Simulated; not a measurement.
**Single-point calculation of Hf3Te2**

The run: single-point calculation of Hf3Te2 (5 atoms in the cell). Method and program: DFT, PBE, plane waves, PAW, Ueff = 5 eV on Hf d, no spin polarisation.

The structure derives from a Materials Project entry.

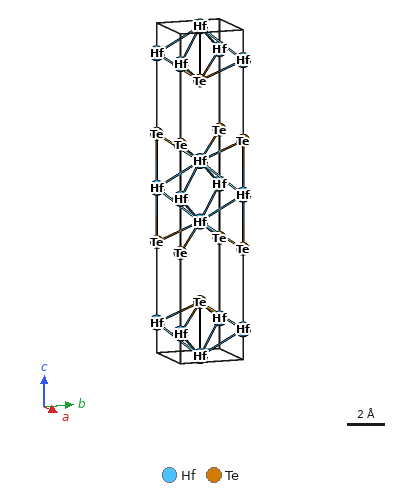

**Figure 1.** The structure (ball-and-stick view of the cell 2 times as large as that of the calculation, set on its symmetry axes, seen slightly off an axis). An atom can appear more than once, as a periodic image.

## Input file
```yaml
crystal:
  lattice:
    - [-1.851265924226, 1.851265924226, 9.263242329147]
    - [1.851265924226, -1.851265924226, 9.263242329147]
    - [1.851265924226, 1.851265924226, -9.263242329147]
  atoms:
    - { symbol: Hf, position: [0.9083210027853, 0.9083210027853, 5.57976955232e-36] }
    - { symbol: Hf, position: [0.09167899721467, 0.09167899721467, 6.366264253025e-37] }
    - { symbol: Hf, position: [0.5, 0.5, -2.201810431558e-36] }
    - { symbol: Te, position: [0.3358298397511, 0.3358298397511, 4.973709489295e-36] }
    - { symbol: Te, position: [0.6641701602489, 0.6641701602489, 6.144232722515e-36] }
basis:
  ecutwfc: 420
  ecutrho_ratio: 4
kpoints:
  mp_grid: { grid: [10, 10, 10] }
hamiltonian:
  xc: pbe
  hubbard: { sites: [{ species: Hf, l: d, u_eff: 5.0 }], double_counting: amf }
scf:
  occupations: { method: gaussian, width: 0.05 }
  algorithm: density_mixing
output:
  forces: true
  stress: true
```

Hardware: 4 threads of Arm Neoverse V2, 24 GiB of memory available, shared host.

Launch command:
```bash
dft run input.yaml --threads 4 --pin off --max-ram 8192MiB --backend cpu --events-out ev --progress --plain --runs-dir out
```

## Output
```
basis.fft_grid_basis auto: the FFT boxes are laid along the combinations [[1, 0, 1], [0, 1, 1], [0, 0, 1]] of the cell's own vectors, 3.703, 3.703 and 9.626 Å long. The dense box has 25×25×72 points. Along the cell's own vectors, as sized, it would have 72×72×72, 8.29 times as many. Of the 16 symmetry operations that the crystal satisfies within crystal.symmetry.tolerance (time reversal apart; of a slab, those that keep its plane) the dense box along the cell's own vectors carries 16, and the one as laid loses 12 of those. basis.fft_grid_basis: typed keeps the cell's own vectors: state it where this run's energies or levels are differenced outside the engine with another run's, or held beside a run that keeps those vectors.
Hf: projections on atomic orbitals take those of the free atom [Kr 4d10] 4f14 5s2 5p6 5d2 6s2, of charge +0.00 (hamiltonian.pseudopotentials.projection_atoms); the dataset's partial waves leave at most 4.9e-5 of an orbital's norm unspanned inside its sphere
Te: projections on atomic orbitals take those of the free atom [Kr] 4d10 5s2 5p4, of charge +0.00 (hamiltonian.pseudopotentials.projection_atoms); the dataset's partial waves leave at most 7.8e-6 of an orbital's norm unspanned inside its sphere
Engine: dft, aarch64-unknown-linux-gnu
Pseudopotentials: kind: paw
Pseudopotential: Hf, paw, valence charge 26, recommended cutoff 420 eV (normal), Hf.paw
Pseudopotential: Te, paw, valence charge 16, recommended cutoff 420 eV (normal), Te.paw
Functional definition: PBE
  parameter kappa = 0.804
  parameter beta = 0.06672455060314922
  exchange = pbe_x(kappa = kappa, mu = beta*pi^2/3)
  correlation = pbe_c(beta = beta)
Crystal: 5 atoms, lattice volume = 126.987 Å³
Basis set: ecut = 420 eV, 2499 PW (Γ), FFT grids on a1+a3, a2+a3, a3, exchange–correlation on 50×50×144 points (8 copies of the dense FFT grid, shifted against one another)
Bands: 63, of which v1, the nominal top of the filled ones, is band 55 counted from 1 (54 counted from 0)
Symmetry: 16 space group operations
Space group: I4/mmm (ITA 139), of the structure as read, at distance tolerance 5.0e-5 Å
k-points: 102 of 1000
Non-local potential: Hf, projectors of the file, l = 0: 3, l = 1: 2, l = 2: 2, l = 3: 3
Non-local potential: Te, projectors of the file, l = 0: 2, l = 1: 2, l = 2: 2, l = 3: 2
PAW form: soft (Blöchl's): semilocal exchange-correlation on the pseudo side does not see the compensation charge
PAW one-centre angular grid: Hf, 590 points (default); XC on 64 Gauss nodes
PAW one-centre angular grid: Te, 590 points (default); XC on 64 Gauss nodes
Initial density: superposition of atomic densities (chi_scale 0.1, normalization cell, long waves of neutral atoms under a Hubbard term (reshape's long-wave potential 1.13 eV rms, cloud 3.13 Å wide))
Initial wavefunctions: pseudopotential atomic-orbital guess
Functional: x = pbe(κ = 0.804, μ = 0.2195149727645171), c = pbe(β = 0.06672455060314922)
SCF iter   1: F=—  HF=-61145.724416 eV  |F-HF|=—  |Δ(HF+E_count)|=         —  Δρ=1.11e-1  dr2=1.88e2  ethr=3.10e-3  ⟨swp⟩=6.0  Hψ=20506  notcnv=0  defer=7
preconditioner: auto → LDOS  [metal: Δε(μ)=0.035 eV  Ē_g=19.971 eV  σ=0.050 eV  W_gap=0.38  n_scr=42 (ndim 8)  ℏωp=33.6 eV  f_vac=0.046  D(μ)=1.33/eV (n_scr^D=4)  β→1.0]
SCF iter   2: F=—  HF=-61183.300125 eV  |F-HF|=—  |Δ(HF+E_count)|=    3.76e1  Δρ=1.69e-1  dr2=5.75e2  ethr=3.10e-3  ⟨swp⟩=10.8  Hψ=34953  notcnv=0  defer=272  recentre
SCF iter   3: F=—  HF=-61127.689836 eV  |F-HF|=—  |Δ(HF+E_count)|=    5.56e1  Δρ=2.72e-2  dr2=2.88e0  ethr=3.10e-3  ⟨swp⟩=11.5  Hψ=36808  notcnv=0  defer=259
SCF iter   4: F=—  HF=-61127.272743 eV  |F-HF|=—  |Δ(HF+E_count)|=   4.17e-1  Δρ=1.64e-2  dr2=6.56e-1  ethr=2.62e-3  ⟨swp⟩=4.9  Hψ=11317  notcnv=0  defer=230
SCF iter   5: F=—  HF=-61127.295967 eV  |F-HF|=—  |Δ(HF+E_count)|=   2.32e-2  Δρ=9.36e-3  dr2=1.79e-1  ethr=5.96e-4  ⟨swp⟩=5.4  Hψ=15225  notcnv=0  defer=242
SCF iter   6: F=—  HF=-61127.194635 eV  |F-HF|=—  |Δ(HF+E_count)|=   1.01e-1  Δρ=2.91e-3  dr2=1.23e-2  ethr=1.62e-4  ⟨swp⟩=5.2  Hψ=14686  notcnv=0  defer=252
SCF iter   7: F=—  HF=-61127.204868 eV  |F-HF|=—  |Δ(HF+E_count)|=   1.02e-2  Δρ=1.13e-3  dr2=1.05e-3  ethr=1.12e-5  ⟨swp⟩=3.7  Hψ=10779  notcnv=0  defer=245
SCF iter   8: F=—  HF=-61127.208768 eV  |F-HF|=—  |Δ(HF+E_count)|=   3.90e-3  Δρ=6.97e-4  dr2=1.22e-3  ethr=9.52e-7  ⟨swp⟩=3.6  Hψ=13182  notcnv=0  defer=233
SCF iter   9: F=—  HF=-61127.208613 eV  |F-HF|=—  |Δ(HF+E_count)|=   1.55e-4  Δρ=3.89e-4  dr2=2.36e-4  ethr=9.52e-7  ⟨swp⟩=2.8  Hψ=12013  notcnv=0  defer=233
SCF iter  10: F=—  HF=-61127.208508 eV  |F-HF|=—  |Δ(HF+E_count)|=   1.06e-4  Δρ=9.09e-5  dr2=1.51e-5  ethr=2.14e-7  ⟨swp⟩=2.3  Hψ=11650  notcnv=0  defer=232
SCF iter  11: F=—  HF=-61127.208506 eV  |F-HF|=—  |Δ(HF+E_count)|=   1.57e-6  Δρ=3.26e-5  dr2=1.42e-6  ethr=1.37e-8  ⟨swp⟩=2.2  Hψ=12034  notcnv=0  defer=232
SCF iter  12: F=—  HF=-61127.208508 eV  |F-HF|=—  |Δ(HF+E_count)|=   1.11e-6  Δρ=1.21e-5  dr2=3.62e-7  ethr=1.29e-9  ⟨swp⟩=2.7  Hψ=11634  notcnv=0  defer=232
SCF iter  13: F=—  HF=-61127.208508 eV  |F-HF|=—  |Δ(HF+E_count)|=   9.50e-8  Δρ=8.28e-6  dr2=6.17e-7  ethr=9.09e-11  ⟨swp⟩=14.7  Hψ=37037  notcnv=0
SCF iter  14: F=-61127.208508 eV  HF=-61127.208508 eV  |F-HF|=1.41e-8  |Δ(HF+E_count)|=   2.63e-8  Δρ=3.02e-6  dr2=6.04e-9  ethr=9.09e-11  ⟨swp⟩=3.0  Hψ=23477  notcnv=0
SCF 1 converged in 14 iterations: F = -61127.208508 eV  dr2 = 6.04e-9
  greatest PAW one-centre occupation: 0.998 electrons in one spin orbital (limit 2), on the Hf atom at site 2 (counted from 0), in its partial waves of l = 0
```

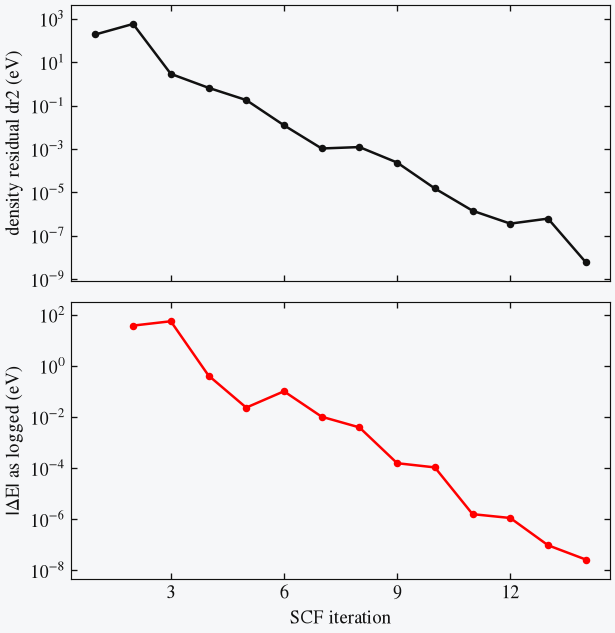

**Figure 2.** Convergence of the self-consistent field: density residual dr2 and size of the energy change against the SCF iteration. The residual comes down, with one marked jump up, by a factor of about 3, at step 2.

```
SCF converged after 14 iterations
Free energy (F): -61127.208508 eV
Harris-Foulkes:  -61127.208508 eV  (|F-HF|=1.41e-8)
Internal energy: -61127.208415 eV  (E = F + TS)
E sigma→0 (E₀):  -61127.208461 eV
Entropy (-TS):   -0.000093 eV (-0.019 meV/atom)
Fermi energy:    15.340404 eV
--- Per-component energies (eV) ---
  E_band       = -557.231221
  E_kinetic    = 1633.644652
  E_local      = -23701.745934  (includes V_loc(G=0)·N_el)
  E_nonlocal   = -4353.771708
  E_hartree    = 11681.083436
  E_xc         = -1149.396769
  E_vxc        = -1008.053461  (∫ρ·V_xc dr)
  E_hubbard    = -0.418859  (on-site DFT+U / exact-exchange correction)
  E_vhub       = -0.837769  (the Hubbard potential's part of the band-sum identity)
  E_paw        = -30106.525990  (= ΣΔE_a)
  E_vpaw       = 3511.367675  (= ΣTr[D̂ρ^β])
  E_aug_tail   = -0.000362  (compensation charges beyond the density's cutoff)
  E_ewald      = -15130.076881
  E_smearing   = -0.000093  (= −TS)
  E_closure    = -0.000000  (closes the sum)
  Σ components = -61127.208508   (vs F -61127.208508, Δ=0.00e0)
DFT+U double counting: amf (around mean field; hamiltonian.hubbard.double_counting)
--- Forces (eV/Å), atoms counted from 1 ---
  atom   1  Hf     0.00000000    -0.00000000    -0.05908959
  atom   2  Hf     0.00000000     0.00000000     0.05908959
  atom   3  Hf    -0.00000000     0.00000000     0.00000000
  atom   4  Te     0.00000000     0.00000000    -0.04273716
  atom   5  Te     0.00000000     0.00000000     0.04273716
  max |Σ_I F_I| component: 6.94e-18 eV/Å
--- Stress (GPa, compression-positive) ---
        1.090834       0.000000      -0.000000
        0.000000       1.090834       0.000000
       -0.000000       0.000000       1.836599
  P = ⅓ Tr σ = 1.3394 GPa (13.394 kbar)
Occupation matrices written to [file]
```

## Key numbers

| quantity | value |
| --- | --- |
| outcome | converged |
| space group (tolerance 0.01 Å) | I4/mmm (139) |
| electrons treated | 110 |
| free energy | −61127.2085 eV |
| Fermi energy | 15.340 eV |
| pressure | 1.34 GPa |
| largest force (length of the vector) | 0.059 eV/Å |
| wall time | 25 s (CPU time 96 s) |
| peak memory | 1.4 GiB |

## Remarks

Settings chosen away from the usual ones: hamiltonian.hubbard = {"sites": [{"species": "Hf", "l": "d", "u_eff": 5.0}], "double_counting": "amf"}, scf.algorithm = "density_mixing". Spin–orbit coupling is left out, which matters for Hf.
